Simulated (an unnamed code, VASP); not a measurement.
# Cross-check of MnSb between VASP and the unnamed code, part 2 of 2

One calculation is typed for both programs; each brings its own data sets and cutoff. How far apart do they land?  The structure shown is frame 72 of VASP's trajectory.

VASP 6.6.1 and the unnamed code.

So far: The starting structure; VASP: dynamics, PBE.

**3. The unnamed code: single point, PBE**

Level of this step: the unnamed code beside VASP: Kohn-Sham DFT, plane waves, PBE (unnamed code).

The unnamed code runs on its default PAW (the set named soft_2) files.

The same cell, functional, mesh and smearing now go to the unnamed code, which takes its cutoff from its data sets.

File input.yaml:

```yaml
crystal:
  lattice:
    - [-6.221956, 3.592248, 5.661884]
    - [6.221956, -3.592248, 5.661884]
    - [6.221956, 10.77674, -16.98565]
  atoms:
    - { symbol: Sb, position: [0.5663731571, 0.7552213488, 0.1342336494] }
    - { symbol: Sb, position: [0.1905009051, 0.2145096731, 0.1688209467] }
    - { symbol: Sb, position: [0.0778703401, 0.9291789192, 0.3784555015] }
    - { symbol: Sb, position: [0.74877089, 0.3024528164, 0.399396366] }
    - { symbol: Sb, position: [0.4679842714, 0.6500240938, 0.4647974423] }
    - { symbol: Sb, position: [0.9015842902, 0.1265068345, 0.4952243034] }
    - { symbol: Sb, position: [0.0463180608, 0.6974002598, 0.6625841142] }
    - { symbol: Sb, position: [0.4723696161, 0.1939813909, 0.645994007] }
    - { symbol: Sb, position: [0.424853921, 0.660395032, 0.8120476215] }
    - { symbol: Sb, position: [0.1116409671, 0.2471165957, 0.8540511375] }
    - { symbol: Sb, position: [0.032539592, 0.602775551, 0.998029551] }
    - { symbol: Sb, position: [0.6368751935, 0.3503086589, 0.0242871164] }
    - { symbol: Sb, position: [0.6256554497, 0.4779487262, 0.2066171048] }
    - { symbol: Sb, position: [0.0240420173, 0.8865633347, 0.1783626104] }
    - { symbol: Sb, position: [0.8658329729, 0.254910954, 0.2067616552] }
    - { symbol: Sb, position: [0.3241248151, 0.7235078281, 0.3049589978] }
    - { symbol: Sb, position: [0.5852992597, 0.421861901, 0.5804743805] }
    - { symbol: Sb, position: [0.9931250558, 0.7960902279, 0.5035011546] }
    - { symbol: Sb, position: [0.8817066948, 0.1931603995, 0.6681050065] }
    - { symbol: Sb, position: [0.4878625734, 0.764190582, 0.6455079863] }
    - { symbol: Sb, position: [0.4894257637, 0.288969731, 0.8254511306] }
    - { symbol: Sb, position: [0.8618470566, 0.7231712528, 0.8552863038] }
    - { symbol: Sb, position: [0.9898406805, 0.258591334, 0.0131081382] }
    - { symbol: Sb, position: [0.289853065, 0.76095268, 0.9492824964] }
    - { symbol: Mn, position: [0.3063392443, 0.2871302482, 0.0174334467] }
    - { symbol: Mn, position: [0.8052524937, 0.7935294696, 0.9956394967] }
    - { symbol: Mn, position: [0.7722786571, 0.0272039033, 0.0257951575] }
    - { symbol: Mn, position: [0.390116465, 0.870817614, 0.2028250604] }
    - { symbol: Mn, position: [0.0634505491, 0.2174144095, 0.3344465366] }
    - { symbol: Mn, position: [0.4673155398, 0.7075070387, 0.224232229] }
    - { symbol: Mn, position: [0.6199345906, 0.1270912983, 0.5087874134] }
    - { symbol: Mn, position: [0.1246435749, 0.4649910467, 0.4444811255] }
    - { symbol: Mn, position: [0.1915539367, 0.2106467783, 0.6656146684] }
    - { symbol: Mn, position: [0.8946296139, 0.8409168664, 0.7625321285] }
    - { symbol: Mn, position: [0.644235022, 0.0819099408, 0.8287764994] }
    - { symbol: Mn, position: [0.2019259693, 0.99222654, 0.902213809] }
    - { symbol: Mn, position: [0.2558114896, 0.0577137139, 0.0516152066] }
    - { symbol: Mn, position: [0.6076117565, 0.6195985826, 0.9995833297] }
    - { symbol: Mn, position: [0.4999442272, 0.0565164629, 0.1631274857] }
    - { symbol: Mn, position: [0.9383319246, 0.5646163547, 0.2209189413] }
    - { symbol: Mn, position: [0.8390076436, 0.0583567187, 0.3385986185] }
    - { symbol: Mn, position: [0.5706452338, 0.3264501631, 0.2684927674] }
    - { symbol: Mn, position: [0.3964245194, 0.9215376685, 0.4755961134] }
    - { symbol: Mn, position: [0.2040770404, 0.3287945613, 0.5096689968] }
    - { symbol: Mn, position: [0.0484536425, 0.0029399697, 0.6698604216] }
    - { symbol: Mn, position: [0.4523857776, 0.4953817141, 0.6698332767] }
    - { symbol: Mn, position: [0.4674673646, 0.9952631199, 0.8465394216] }
    - { symbol: Mn, position: [0.8910942944, 0.3930677427, 0.81579913] }
hamiltonian:
  xc: pbe
  pseudopotentials: { kind: paw }
kpoints:
  mp_grid: { grid: [2, 2, 2] }
scf:
  occupations: { method: fermi_dirac, width: 0.0259 }
  n_extra_bands: 16
output:
  forces: true
  stress: true
  eigenvalues: true
  write_density: true
  write_potential: true
  elf: true
  volumetric_format: npy
```

Command:

```console
dft run input.yaml --threads 8 --pin off --max-ram 18432MiB --backend cpu --events-out ev --progress --plain --runs-dir out
```

Numbers of over 12 decimals in the logs are rounded to 6 here.

Log:

```text
scf.n_extra_bands = 16 over 360 filled bands (N_el = 720.0): the run solves 376 bands
Engine: dft, aarch64-unknown-linux-gnu
Pseudopotentials: kind: paw
Pseudopotential: Sb, paw, valence charge 15, recommended cutoff 420 eV (normal), Sb.paw
Pseudopotential: Mn, paw, valence charge 15, recommended cutoff 420 eV (normal), Mn.paw
Functional definition: PBE
  parameter kappa = 0.804
  parameter beta = 0.066725
  exchange = pbe_x(kappa = kappa, mu = beta*pi^2/3)
  correlation = pbe_c(beta = beta)
Crystal: 48 atoms, lattice volume = 1012.381 Å³
Basis set: ecut = 420 eV, 19783 PW (Γ), exchange–correlation on 128×128×288 points (8 copies of the dense FFT grid, shifted against one another)
Bands: 376, of which v1, the nominal top of the filled ones, is band 360 counted from 1 (359 counted from 0)
Symmetry: 1 space group operations
Space group: P1 (ITA 1), of the structure as read, at distance tolerance 1.0e-4 Å
k-points: 8
Non-local potential: Sb, projectors of the file, l = 0: 2, l = 1: 2, l = 2: 2, l = 3: 2
Non-local potential: Mn, projectors of the file, l = 0: 3, l = 1: 2, l = 2: 3, l = 3: 1
PAW form: soft (Blöchl's): semilocal exchange-correlation on the pseudo side does not see the compensation charge
PAW one-centre angular grid: Sb, 590 points (default); XC on 64 Gauss nodes
PAW one-centre angular grid: Mn, 590 points (default); XC on 64 Gauss nodes
Initial density: superposition of atomic densities (neutral atoms: chi_scale 0, normalization atom), corrected by the library's trained network
Initial wavefunctions: pseudopotential atomic-orbital guess
Functional: x = pbe(κ = 0.804, μ = 0.219515), c = pbe(β = 0.066725)
SCF iter   1: F=—  HF=-249174.816906 eV  |F-HF|=—  |Δ(HF+E_count)|=         —  Δρ=2.30e-2  dr2=9.14e0  ethr=1.77e-3  ⟨swp⟩=6.0  Hψ=11530  notcnv=0
preconditioner: auto → LDOS  [metal: Δε(μ)=0.019 eV  Ē_g=3.699 eV  σ=0.026 eV  W_gap=0.18  n_scr=290 (ndim 8)  ℏωp=19.8 eV  f_vac=0.018  D(μ)=59.19/eV (n_scr^D=586)  β→1.0]
SCF iter   2: F=—  HF=-249174.668184 eV  |F-HF|=—  |Δ(HF+E_count)|=   1.49e-1  Δρ=1.46e-2  dr2=1.88e0  ethr=1.27e-3  ⟨swp⟩=2.0  Hψ=3913  notcnv=0
SCF iter   3: F=—  HF=-249174.557691 eV  |F-HF|=—  |Δ(HF+E_count)|=   1.10e-1  Δρ=6.82e-3  dr2=5.04e-1  ethr=2.61e-4  ⟨swp⟩=5.9  Hψ=5949  notcnv=0
SCF iter   4: F=—  HF=-249174.531070 eV  |F-HF|=—  |Δ(HF+E_count)|=   2.66e-2  Δρ=1.55e-3  dr2=3.29e-2  ethr=7.00e-5  ⟨swp⟩=3.0  Hψ=3693  notcnv=0  defer=1
SCF iter   5: F=—  HF=-249174.530121 eV  |F-HF|=—  |Δ(HF+E_count)|=   9.49e-4  Δρ=6.96e-4  dr2=6.53e-3  ethr=4.57e-6  ⟨swp⟩=2.0  Hψ=5059  notcnv=0
SCF iter   6: F=—  HF=-249174.530113 eV  |F-HF|=—  |Δ(HF+E_count)|=   7.25e-6  Δρ=1.89e-4  dr2=4.98e-4  ethr=9.07e-7  ⟨swp⟩=1.9  Hψ=5198  notcnv=0
SCF iter   7: F=—  HF=-249174.530126 eV  |F-HF|=—  |Δ(HF+E_count)|=   1.28e-5  Δρ=5.47e-5  dr2=3.10e-5  ethr=6.92e-8  ⟨swp⟩=2.0  Hψ=5852  notcnv=0
SCF iter   8: F=—  HF=-249174.529731 eV  |F-HF|=—  |Δ(HF+E_count)|=   3.95e-4  Δρ=2.40e-5  dr2=6.17e-6  ethr=4.31e-9  ⟨swp⟩=2.0  Hψ=4791  notcnv=0
SCF iter   9: F=—  HF=-249174.529731 eV  |F-HF|=—  |Δ(HF+E_count)|=   3.27e-7  Δρ=1.01e-5  dr2=1.27e-6  ethr=8.57e-10  ⟨swp⟩=2.0  Hψ=4979  notcnv=0
SCF iter  10: F=—  HF=-249174.529731 eV  |F-HF|=—  |Δ(HF+E_count)|=   1.69e-9  Δρ=3.60e-6  dr2=1.92e-7  ethr=1.76e-10  ⟨swp⟩=2.0  Hψ=4179  notcnv=0
SCF iter  11: F=-249174.529731 eV  HF=-249174.529731 eV  |F-HF|=3.27e-8  |Δ(HF+E_count)|=   3.52e-9  Δρ=1.80e-6  dr2=4.03e-8  ethr=1.39e-11  ⟨swp⟩=9.2  Hψ=23153  notcnv=0
SCF 1 converged in 11 iterations: F = -249174.529731 eV  dr2 = 4.03e-8
  greatest PAW one-centre occupation: 1.000 electrons in one spin orbital (limit 2), on the Mn atom at site 34 (counted from 0), in its partial waves of l = 1
SCF converged after 11 iterations
Free energy (F): -249174.529731 eV
Harris-Foulkes:  -249174.529731 eV  (|F-HF|=3.27e-8)
Internal energy: -249174.388853 eV  (E = F + TS)
E sigma→0 (E₀):  -249174.459292 eV
Entropy (-TS):   -0.140878 eV (-2.935 meV/atom)
Fermi energy:    12.076577 eV
--- Per-component energies (eV) ---
  E_band       = -9915.517961
  E_kinetic    = 12385.686094
  E_local      = -99318.917836  (includes V_loc(G=0)·N_el)
  E_nonlocal   = 14522.120782
  E_hartree    = 43721.375525
  E_xc         = -6054.971599
  E_vxc        = -5810.002550  (∫ρ·V_xc dr)
  E_paw        = -141058.059105  (= ΣΔE_a)
  E_vpaw       = -19137.149019  (= ΣTr[D̂ρ^β])
  E_aug_tail   = -0.000266  (compensation charges beyond the density's cutoff)
  E_ewald      = -73371.622448
  E_smearing   = -0.140878  (= −TS)
  E_closure    = 0.000000  (closes the sum)
  Σ components = -249174.529731   (vs F -249174.529731, Δ=0.00e0)
--- Forces (eV/Å), atoms counted from 1 ---
  atom   1  Sb    -0.41402867     0.00514379     0.27546095
  atom   2  Sb    -0.00127641     0.10550588    -0.73077865
  atom   3  Sb    -0.02541332    -0.33397814     0.70083377
  atom   4  Sb     0.33192983    -0.23003362    -0.45878949
  atom   5  Sb     0.10814144     0.09909882    -0.37629120
  atom   6  Sb    -0.30706172     0.20091403     0.01023302
  atom   7  Sb     0.91186813     0.34928939    -0.23226228
  atom   8  Sb    -0.04955335     0.18694516     0.04261808
  atom   9  Sb    -0.56606098    -0.02123195     0.29542639
  atom  10  Sb    -0.24676685     0.08477859    -0.13403527
  atom  11  Sb     0.20904185     0.00042314     0.27626739
  atom  12  Sb     0.09365826    -0.09900309    -0.43516619
  atom  13  Sb    -0.00109488    -0.07172889     0.36230653
  atom  14  Sb    -0.17181526     0.32948368     0.17588889
  atom  15  Sb    -0.09211161    -0.24699551    -0.04550016
  atom  16  Sb     0.09357382    -0.29195409     0.32384537
  atom  17  Sb    -0.18307833    -0.01353381     0.12029846
  atom  18  Sb    -0.11492429    -0.26393078    -0.40604648
  atom  19  Sb     0.38376385    -0.22417079     0.27446575
  atom  20  Sb     0.76456780     0.69715684     0.16844742
  atom  21  Sb     0.42136371     0.21466815    -0.38992984
  atom  22  Sb    -0.19311935     0.12052356    -0.22610337
  atom  23  Sb    -0.37604976     0.38731303     0.25785869
  atom  24  Sb     0.07126640    -0.16775347     0.52599073
[...]
atom  41  Mn    -0.02891640    -0.00736925    -0.28257913
  atom  42  Mn     0.56709095     0.02687276    -0.16504198
  atom  43  Mn    -0.17334930    -0.33921538    -0.41689573
  atom  44  Mn    -0.23711682     0.17053887     0.06409474
  atom  45  Mn     0.04191216    -0.06747333    -0.15410052
  atom  46  Mn     0.22553697     0.07289082     0.02952689
  atom  47  Mn    -0.29780701     0.22061293    -0.62161620
  atom  48  Mn    -0.05876953    -0.04381340     0.03220088
  max |Σ_I F_I| component: 2.45e-4 eV/Å
--- Stress (GPa, compression-positive) ---
       -3.563719       0.002007       0.324603
        0.002007      -3.259945      -0.698695
        0.324603      -0.698694      -4.683151
  P = ⅓ Tr σ = -3.8356 GPa (-38.356 kbar)
--- Band table (eV; the first three rows and the last of 8) ---
  k-point 0: bands = [... 356 lower, 11.9972, 12.0052, 12.0418, 12.0944, 12.1023, 12.1359, 12.1569, 12.2106, ... 12 higher]
  k-point 1: bands = [... 356 lower, 11.9731, 11.9867, 12.0131, 12.0566, 12.0685, 12.1194, 12.1504, 12.1631, ... 12 higher]
  k-point 2: bands = [... 356 lower, 11.9898, 12.0271, 12.0434, 12.0764, 12.0831, 12.1331, 12.1793, 12.1897, ... 12 higher]
  k-point 7: bands = [... 356 lower, 11.9639, 11.9835, 12.0056, 12.0340, 12.0774, 12.1034, 12.1434, 12.1747, ... 12 higher]
```

Elapsed: 2.1 min, on 8 threads of Arm Neoverse N1, shared host; peak memory 13 GiB; 16 min of CPU time.

In the SCF lines HF is the Harris–Foulkes energy and dr2 the Hartree energy of the density residual, in eV; the loop may stop once dr2 is under the threshold and the program's other checks hold. Hψ counts applications of the Hamiltonian.

The run ends at a pressure of -3.84 GPa, with forces up to 1.0 eV/Å.

**4. Comparison**

Known differences besides the PAW data sets themselves: the data sets hold 720 valence electrons in the unnamed code (default PAW (the set named soft_2) files) and 288 in VASP; the cutoff is 420 eV in the unnamed code and 230 eV in VASP (PREC = Normal, projectors in real space); VASP leaves aspherical gradient terms in its spheres out (LASPH is not set), the unnamed code keeps them. Total energies have different zeros and are not compared.

Forces on 10 of the 48 atoms, picked by the larger force of the two programs (eV/Å; atoms numbered as in POSCAR):

| atom | unnamed code x, y, z | VASP x, y, z |
| --- | --- | --- |
| Sb2 | -0.001, 0.106, -0.731 | -0.022, 0.118, -0.707 |
| Sb3 | -0.025, -0.334, 0.701 | -0.030, -0.320, 0.700 |
| Sb7 | 0.912, 0.349, -0.232 | 0.910, 0.347, -0.222 |
| Sb20 | 0.765, 0.697, 0.168 | 0.766, 0.678, 0.166 |
| Mn29 | -0.588, -0.576, -0.257 | -0.125, -0.441, -0.448 |
| Mn32 | 0.643, 0.031, -0.148 | 0.136, 0.049, -0.211 |
| Mn34 | 0.271, -0.624, 0.237 | 0.262, -0.369, 0.219 |
| Mn36 | -0.743, 0.566, -0.127 | -0.405, 0.376, -0.056 |
| Mn39 | -0.637, -0.004, 0.195 | -0.156, -0.048, 0.220 |
| Mn47 | -0.298, 0.221, -0.622 | -0.442, 0.255, -0.207 |

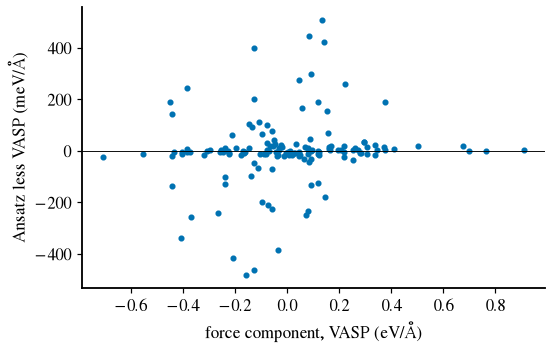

Difference of the force components against their size.

The forces differ by 139 meV/Å r.m.s., which is 54.3 % of the r.m.s. force of 0.26 eV/Å (both taken over all components).

**5. What came out**

- r.m.s. force difference (single point, PBE): 54 % of the r.m.s. force

The r.m.s. force difference is 54 % of the r.m.s. force (single point, PBE), beyond the 3 % picked in this series as the mark of a large difference. No further run finished for the single point, PBE pair; the unlike valence counts (720 against 288 electrons) are a candidate cause, untested here. 2 further runs on this material are not shown. Differences of this kind measure data sets and numerical settings, not the functional's error against experiment.

[Lines on the potential files, build, host, timing and source positions are cut from VASP's logs without a mark.]

[Logs are printed without paths, hosts, clocks, repeated set-up lines and the standing remarks that a program may print on its own settings, such as how far it seeks lower states.]

[Hosts, paths, dates, database ids (printed as entryN), source tags and the programs' standing remarks are cut or masked in the printed files.]
